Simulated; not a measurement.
# Run report: WSi6, single-point calculation (part 1 of 2)

WSi6 (slab, 7 atoms in the cell), computed with DFT PBEsol, scalar-relativistic, plane waves, PAW, spin-polarised.

The structure derives from an entry of the Crystallography Open Database. It belongs to a series of runs on one base structure; here: W lifted by +0.30 A from its best place. Figures and captions count atoms from 1; the log counts them from 0 in places.

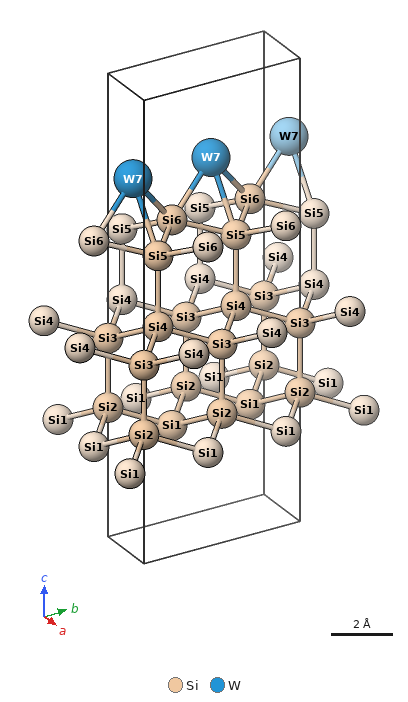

The structure as given in the input (ball-and-stick view of the 1 × 2 repeat of the cell, with the vacuum cut short, seen slightly off an axis; neighbours outside the cell are drawn fainter; atoms are numbered from 1 in the order of the input). An atom can appear more than once, as a periodic image. Near neighbours in the periodic cell (some may lie outside the picture): Si has 3 Si at 2.35 Å; Si has 4 Si at 2.35 to 2.41 Å; Si has 4 Si at 2.32 to 2.41 Å and 1 W at 2.68 Å; Si has 3 Si at 2.32 Å and 2 W at 2.61 Å; W has 3 Si at 2.61 to 2.68 Å.

## The input
```yaml
crystal:
  lattice:
    - [3.8417168285, 0.0, 0.0]
    - [-1.9208584143, 3.3270243676, 0.0]
    - [0.0, 0.0, 26.0576844746]
  atoms:
    - { symbol: Si, position: [0.3333333333, 0.6666666666, 0.3261993601] }
    - { symbol: Si, position: [0.0, 0.0, 0.3562936366] }
    - { symbol: Si, position: [0.0, 0.0, 0.4465764664] }
    - { symbol: Si, position: [0.6666666667, 0.3333333334, 0.4759187094] }
    - { symbol: Si, position: [0.6666666667, 0.3333333334, 0.5684833007] }
    - { symbol: Si, position: [0.3333333333, 0.6666666666, 0.5943515509] }
    - { symbol: W, position: [0.3333333333, 1.1666666666, 0.661919732], spin: 4.0 }
basis:
  ecutwfc: 420
kpoints:
  mp_grid: { grid: [9, 9, 1] }
hamiltonian:
  xc: pbesol
scf:
  occupations: { method: gaussian, width: 0.05 }
output:
  forces: true
  stress: true
  eigenvalues: true
  populations: true
  write_density: true
  write_potential: true
  elf: true
  volumetric_format: npy
magnetization:
  spin_polarized: true
efield:
  axis: 3
  dipole_correction: true
  ramp_width: 0.04
```

Machine: 1 thread of Intel Xeon @ 2.50GHz (Skylake/Cascade Lake), 192 GiB of memory available, shared host.

Run as:
```bash
dft run input.yaml --threads 1 --pin off --max-ram 2560MiB --backend cpu --events-out ev --progress --plain --runs-dir out
```

## Output
```
Engine: dft, x86_64-unknown-linux-gnu
Pseudopotentials: kind: paw
Pseudopotential: Si, paw, valence charge 4, recommended cutoff 420 eV (normal), Si.paw
Pseudopotential: W, paw, valence charge 14, recommended cutoff 420 eV (normal), W.paw
Functional definition: PBEsol
  exchange = pbesol_x
  correlation = pbesol_c
Crystal: 7 atoms, lattice volume = 333.056 Å³
Basis set: ecut = 420 eV, 6519 PW (Γ), exchange–correlation on 54×54×360 points (8 copies of the dense FFT grid, shifted against one another)
Bands: 28, of which v1, the nominal top of the filled ones, is band 19 counted from 1 (18 counted from 0)
Symmetry: 2 space group operations
k-points: 25 of 81 (time reversal used)
Non-local potential: Si, projectors of the file, l = 0: 2, l = 1: 2, l = 2: 2
Non-local potential: W, projectors of the file, l = 0: 3, l = 1: 2, l = 2: 2, l = 3: 1
PAW form: soft (Blöchl's): semilocal exchange-correlation on the pseudo side does not see the compensation charge
PAW frozen core: Si, regenerated for the run's functional, and the local potential with it (the file was generated under x = pbe(κ = 0.804, μ = 0.2195149727645171), c = pbe(β = 0.06672455060314922))
PAW frozen core: W, regenerated for the run's functional, and the local potential with it (the file was generated under x = pbe(κ = 0.804, μ = 0.2195149727645171), c = pbe(β = 0.06672455060314922))
PAW one-centre angular grid: Si, 110 points (default); XC on 64 Gauss nodes
PAW one-centre angular grid: W, 590 points (default); XC on 64 Gauss nodes
Initial density: superposition of atomic densities (neutral atoms: chi_scale 0, normalization atom)
Starting moments: Σ|m| = 4 μB on 1 of 7 sites
Initial wavefunctions: pseudopotential atomic-orbital guess
Functional: x = pbesol(κ = 0.804, μ = 0.12345679012345678), c = pbesol(β = 0.046)
SCF iter   1: F=—  HF=-13980.339696 eV  |F-HF|=—  |Δ(HF+E_count)|=         —  Δρ=2.64e-2 (↑2.64e-2 ↓1.79e-2)  dr2=1.67e1  dr2_m=8.13e-1  M=2.095 μB ∫|m|=2.264 μB  β_m=0.63  ethr=3.10e-3  p=0.000 e·Å  D=3.15e-7 V/Å  ΔV_dip=-0.00 eV  dr2_dipole=5.32e0  V_vac-E_F(+/−)=6.24/6.24 eV  ⟨swp⟩=9.7  Hψ=9011  notcnv=0
Mixer restart at iter 1: flushing history
efield: sawtooth ramp at fractional position 0.9741 (placed from the atoms, in the widest stretch of the axis that holds none; the zero of the levels goes with the place), width 0.0400; the density the first Hamiltonian is built on has a dipole p = 0.000 e·Å; the dipole correction subtracts the counter field D = 3.15e-7 V/Å, which shifts the + side's vacuum level by -0.00 eV against the − side's; the planar-averaged density in the ramp window peaks in size at 1.2e-6 e/Å³
preconditioner: auto → LDOS  [metal: Δε(μ)=0.022 eV  Ē_g=6.927 eV  σ=0.050 eV  W_gap=0.25  n_scr=20 (ndim 8)  ℏωp=11.1 eV  f_vac=0.494  D(μ)=6.08/eV (n_scr^D=14)]
spin=Collinear: LDOS preconditioning applied to the charge; magnetization (m = ρ↑ − ρ↓) channel mixes plain (no charge-response kernel on spin).
SCF iter   2: F=—  HF=-13979.572411 eV  |F-HF|=—  |Δ(HF+E_count)|=   7.67e-1  Δρ=1.74e-2 (↑1.74e-2 ↓1.25e-2)  dr2=5.87e0  dr2_m=3.50e-1  M=1.435 μB ∫|m|=1.634 μB  β_m=0.58  ethr=3.10e-3  p=0.048 e·Å  D=2.59e-2 V/Å  ΔV_dip=-0.68 eV  dr2_dipole=8.88e-1  V_vac-E_F(+/−)=5.44/6.11 eV  ⟨swp⟩=2.8  Hψ=2547  notcnv=0  defer=125
density mixer auto → msr1: a metal under ldos (density of states about μ 1.35 of a free-electron gas's, 20 screened modes)
SCF iter   3: F=—  HF=-13978.561119 eV  |F-HF|=—  |Δ(HF+E_count)|=    1.01e0  Δρ=4.59e-3 (↑4.59e-3 ↓4.40e-3)  dr2=1.15e0  dr2_m=3.46e-2  M=0.293 μB ∫|m|=0.610 μB  β_m=0.79  ethr=3.10e-3  p=0.107 e·Å  D=5.84e-2 V/Å  ΔV_dip=-1.52 eV  dr2_dipole=7.46e-1  V_vac-E_F(+/−)=4.16/5.68 eV  ⟨swp⟩=3.6  Hψ=2810  notcnv=0  defer=135
SCF iter   4: F=—  HF=-13978.413196 eV  |F-HF|=—  |Δ(HF+E_count)|=   1.48e-1  Δρ=2.23e-3 (↑1.81e-3 ↓2.23e-3)  dr2=2.17e-1  dr2_m=2.18e-3  M=0.244 μB ∫|m|=0.717 μB  β_m=0.72  ethr=3.04e-3  p=0.057 e·Å  D=3.12e-2 V/Å  ΔV_dip=-0.81 eV  dr2_dipole=3.09e-2  V_vac-E_F(+/−)=4.55/5.36 eV  ⟨swp⟩=2.2  Hψ=1983  notcnv=0  defer=130
SCF iter   5: F=—  HF=-13978.404948 eV  |F-HF|=—  |Δ(HF+E_count)|=   8.25e-3  Δρ=1.33e-3 (↑1.21e-3 ↓1.33e-3)  dr2=7.17e-2  dr2_m=3.02e-3  M=0.139 μB ∫|m|=0.834 μB  β_m=0.86  ethr=5.70e-4  p=0.048 e·Å  D=2.63e-2 V/Å  ΔV_dip=-0.69 eV  dr2_dipole=1.59e-5  V_vac-E_F(+/−)=4.50/5.18 eV  ⟨swp⟩=1.4  Hψ=1432  notcnv=0  defer=155
SCF iter   6: F=—  HF=-13978.416017 eV  |F-HF|=—  |Δ(HF+E_count)|=         —  Δρ=1.55e-3 (↑1.55e-3 ↓1.09e-3)  dr2=2.44e-2  dr2_m=4.80e-3  M=-0.036 μB ∫|m|=1.101 μB  β_m=0.86  ethr=1.89e-4  p=0.048 e·Å  D=2.61e-2 V/Å  ΔV_dip=-0.68 eV  dr2_dipole=1.22e-2  V_vac-E_F(+/−)=4.35/5.03 eV  ⟨swp⟩=2.1  Hψ=1756  notcnv=0  defer=155
SCF iter   7: F=—  HF=-13978.426610 eV  |F-HF|=—  |Δ(HF+E_count)|=   1.06e-2  Δρ=1.14e-3 (↑1.14e-3 ↓5.81e-4)  dr2=5.28e-2  dr2_m=1.99e-3  M=-0.088 μB ∫|m|=1.290 μB  β_m=0.69  ethr=6.42e-5  p=0.044 e·Å  D=2.38e-2 V/Å  ΔV_dip=-0.62 eV  dr2_dipole=3.34e-2  V_vac-E_F(+/−)=4.30/4.92 eV  ⟨swp⟩=2.1  Hψ=2099  notcnv=0  defer=155
SCF iter   8: F=—  HF=-13978.431508 eV  |F-HF|=—  |Δ(HF+E_count)|=   4.90e-3  Δρ=5.47e-4 (↑5.47e-4 ↓4.67e-4)  dr2=4.63e-2  dr2_m=2.37e-4  M=-0.088 μB ∫|m|=1.441 μB  β_m=0.77  ethr=6.42e-5  p=0.037 e·Å  D=2.01e-2 V/Å  ΔV_dip=-0.52 eV  dr2_dipole=2.87e-2  V_vac-E_F(+/−)=4.27/4.79 eV  ⟨swp⟩=2.5  Hψ=2347  notcnv=0  defer=152
SCF iter   9: F=—  HF=-13978.430639 eV  |F-HF|=—  |Δ(HF+E_count)|=   8.69e-4  Δρ=4.02e-4 (↑3.04e-4 ↓4.02e-4)  dr2=1.66e-2  dr2_m=2.20e-4  M=-0.050 μB ∫|m|=1.481 μB  β_m=0.88  ethr=6.42e-5  p=0.032 e·Å  D=1.76e-2 V/Å  ΔV_dip=-0.46 eV  dr2_dipole=8.34e-3  V_vac-E_F(+/−)=4.31/4.77 eV  ⟨swp⟩=1.0  Hψ=1480  notcnv=0  defer=153
SCF iter  10: F=—  HF=-13978.430645 eV  |F-HF|=—  |Δ(HF+E_count)|=   6.00e-6  Δρ=2.12e-4 (↑1.91e-4 ↓2.12e-4)  dr2=6.09e-4  dr2_m=1.03e-4  M=-0.023 μB ∫|m|=1.455 μB  β_m=0.90  ethr=4.36e-5  p=0.033 e·Å  D=1.81e-2 V/Å  ΔV_dip=-0.47 eV  dr2_dipole=3.29e-4  V_vac-E_F(+/−)=4.31/4.78 eV  ⟨swp⟩=1.1  Hψ=1435  notcnv=0  defer=149
SCF iter  11: F=—  HF=-13978.430842 eV  |F-HF|=—  |Δ(HF+E_count)|=   1.97e-4  Δρ=7.83e-5 (↑5.76e-5 ↓7.83e-5)  dr2=3.84e-4  dr2_m=8.55e-6  M=-0.020 μB ∫|m|=1.477 μB  β_m=0.84  ethr=1.60e-6  p=0.034 e·Å  D=1.84e-2 V/Å  ΔV_dip=-0.48 eV  dr2_dipole=2.68e-4  V_vac-E_F(+/−)=4.30/4.78 eV  ⟨swp⟩=2.2  Hψ=2301  notcnv=0  defer=146
SCF iter  12: F=—  HF=-13978.430853 eV  |F-HF|=—  |Δ(HF+E_count)|=   1.06e-5  Δρ=3.40e-5 (↑3.40e-5 ↓3.37e-5)  dr2=1.09e-5  dr2_m=3.05e-6  M=-0.021 μB ∫|m|=1.487 μB  β_m=0.83  ethr=1.01e-6  p=0.035 e·Å  D=1.88e-2 V/Å  ΔV_dip=-0.49 eV  dr2_dipole=4.79e-6  V_vac-E_F(+/−)=4.29/4.78 eV  ⟨swp⟩=1.9  Hψ=1761  notcnv=0  defer=146
SCF iter  13: F=—  HF=-13978.430856 eV  |F-HF|=—  |Δ(HF+E_count)|=   3.91e-6  Δρ=2.08e-5 (↑2.08e-5 ↓1.94e-5)  dr2=8.11e-6  dr2_m=1.14e-6  M=-0.019 μB ∫|m|=1.488 μB  β_m=0.91  ethr=2.87e-8  p=0.035 e·Å  D=1.90e-2 V/Å  ΔV_dip=-0.49 eV  dr2_dipole=5.66e-6  V_vac-E_F(+/−)=4.29/4.79 eV  ⟨swp⟩=2.1  Hψ=2280  notcnv=0  defer=146
SCF iter  14: F=—  HF=-13978.430858 eV  |F-HF|=—  |Δ(HF+E_count)|=   1.74e-6  Δρ=8.23e-6 (↑6.54e-6 ↓8.23e-6)  dr2=1.39e-6  dr2_m=1.35e-7  M=-0.017 μB ∫|m|=1.492 μB  β_m=0.86  ethr=2.13e-8  p=0.035 e·Å  D=1.91e-2 V/Å  ΔV_dip=-0.50 eV  dr2_dipole=7.38e-7  V_vac-E_F(+/−)=4.29/4.79 eV  ⟨swp⟩=2.5  Hψ=2277  notcnv=0  defer=146
SCF iter  15: F=—  HF=-13978.430858 eV  |F-HF|=—  |Δ(HF+E_count)|=   1.64e-7  Δρ=2.67e-6 (↑2.08e-6 ↓2.67e-6)  dr2=2.77e-8  dr2_m=1.43e-8  M=-0.016 μB ∫|m|=1.492 μB  β_m=0.92  ethr=3.65e-9  p=0.035 e·Å  D=1.92e-2 V/Å  ΔV_dip=-0.50 eV  dr2_dipole=4.00e-11  V_vac-E_F(+/−)=4.29/4.79 eV  ⟨swp⟩=2.6  Hψ=2179  notcnv=0  defer=146
SCF iter  16: F=—  HF=-13978.430858 eV  |F-HF|=—  |Δ(HF+E_count)|=   4.74e-8  Δρ=1.03e-6 (↑9.32e-7 ↓1.03e-6)  dr2=5.50e-9  dr2_m=2.38e-9  M=-0.016 μB ∫|m|=1.492 μB  β_m=0.92  ethr=7.30e-11  p=0.035 e·Å  D=1.92e-2 V/Å  ΔV_dip=-0.50 eV  dr2_dipole=5.85e-11  V_vac-E_F(+/−)=4.29/4.79 eV  ⟨swp⟩=3.0  Hψ=2706  notcnv=0  defer=146
SCF iter  17: F=-13978.430858 eV  HF=-13978.430858 eV  |F-HF|=1.54e-9  |Δ(HF+E_count)|=   5.74e-9  Δρ=3.52e-7 (↑2.39e-7 ↓3.52e-7)  dr2=1.07e-9  dr2_m=1.86e-10  M=-0.016 μB ∫|m|=1.493 μB  ethr=1.45e-11  p=0.035 e·Å  D=1.92e-2 V/Å  ΔV_dip=-0.50 eV  dr2_dipole=3.46e-11  V_vac-E_F(+/−)=4.29/4.79 eV  ⟨swp⟩=18.4  Hψ=11875  notcnv=0
SCF 1 converged in 17 iterations: F = -13978.430858 eV  dr2 = 1.07e-9
  greatest PAW one-centre occupation: 1.000 electrons in one spin orbital (limit 2), on the W atom at site 6 (counted from 0), in its partial waves of l = 0
```

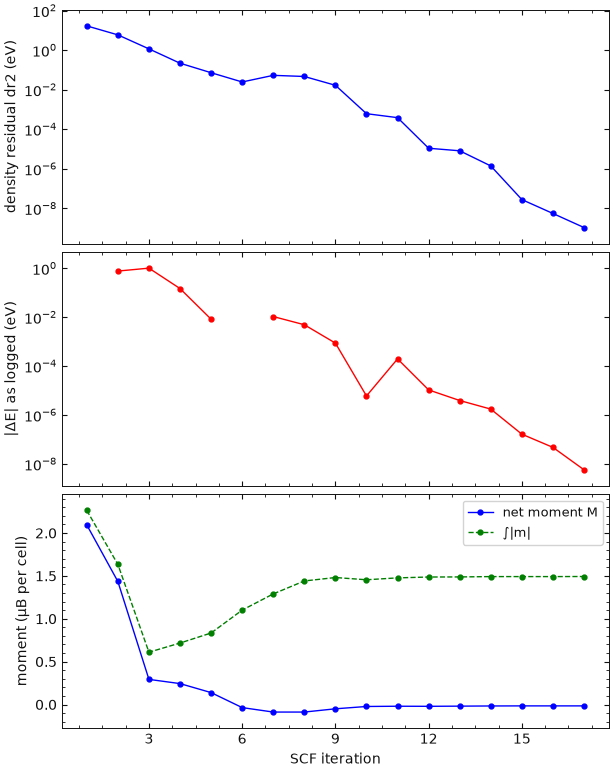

Convergence of the self-consistent field: density residual dr2, size of the energy change and magnetic moment against the SCF iteration. The residual comes down, with one marked jump up, by a factor of about 2, at step 7. The net moment goes from 2.1 to 0.0 μB per cell.

Cost: the PBEsol single point behind this (7 atoms in its input) needed 1.7 min of wall time on one thread of Intel Xeon Platinum 8259CL (Skylake/Cascade Lake). The machine was shared, and the program was a development build.
